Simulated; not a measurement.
# Structure of Sr₃Hf₂O₇

Sr₃Hf₂O₇, orthorhombic, space group Ccce (No. 68); a = 5.729 Å, b = 21.279 Å and c = 5.729 Å. This is the relaxed structure, by r²SCAN.

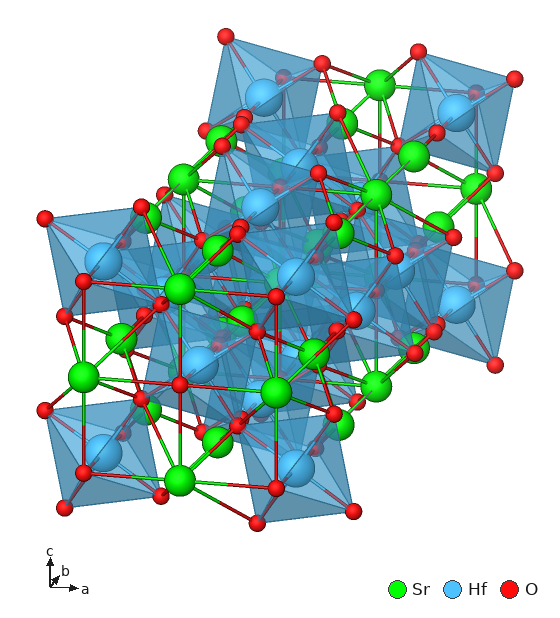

The Hf atoms sit inside the shaded polyhedra. Thin lines mark the conventional cell. Atoms beyond the cell are drawn where they complete the neighbours of those inside.

Of the 12 Sr atoms in the cell, 8 have three O neighbours, 2.45–2.53 Å away. The other 4 have twelve O neighbours, eight at 2.62–2.86 Å and four at 3.19 Å, at the corners of a distorted cuboctahedron. Each Hf has six O neighbours, 2.07–2.09 Å away, at the corners of an octahedron. The HfO₆ octahedra share corners with one another. Taken together, the bonds run through the whole crystal in three dimensions.

The conventional cell holds 4 formula units in 698.4 Å³, which makes a density of 6.96 g/cm³. Whether Sr₃Hf₂O₇ takes this structure at room conditions isn't tested here.

The run (cell relaxation, r2SCAN, Sr3Hf2O7, 24 atoms, k-mesh 5×5×5, cutoff 500 eV) took 12 min on 4 threads of Arm Neoverse N1, shared host.
